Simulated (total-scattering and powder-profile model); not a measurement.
# Peak widths in the powder pattern of LiCuO₂: size and strain

LiCuO₂ (space group P3m1, No. 156); a = 2.968 Å and c = 5.090 Å (computed by DFT). The lines were simulated for Cu Kα₁ and Kα₂ radiation with everything equal but the crystallites: large ones, ones of 50 nm and 30 nm, and ones with a microstrain of 0.4 %. The left panel shows the shape that the simulation gives one line, without its neighbours; the right one shows the widths of all lines. All widths are those of the Kα₁ line alone; the Kα₂ line beside it widens the peak that is measured.

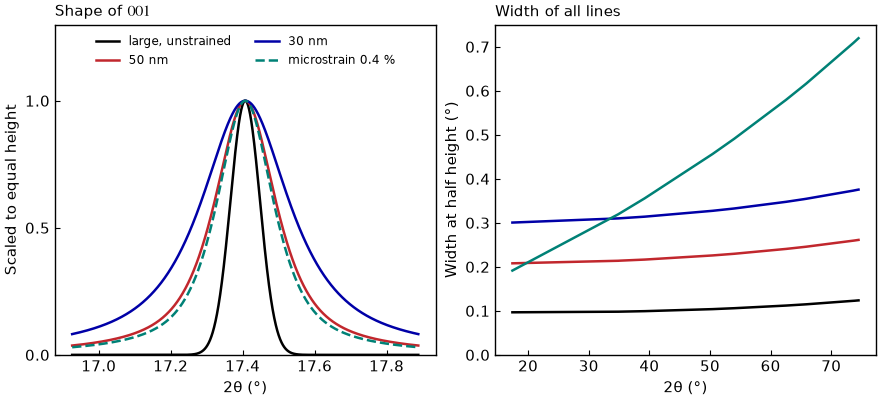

(001) at 17.4° is 0.097° wide for large, unstrained crystallites, which is the instrument's share, and 0.301° for crystallites of 30 nm. Scherrer's formula D = 0.9λ/(β cos θ), with the difference of 0.204° as β, gives 39 nm against the 30 nm put in; the two widths don't simply add, since the instrument's part is Gaussian and that of the size Lorentzian. Microstrain, a spread of the lattice constants, broadens lines by 4ε tan θ and so acts most at high angles (0.192° to 0.720° wide over this range at 0.4 %), while the size broadens them by 1/cos θ, nearly evenly at low angles. That difference tells the two apart. The run says nothing on whether this crystal structure is the stable one.
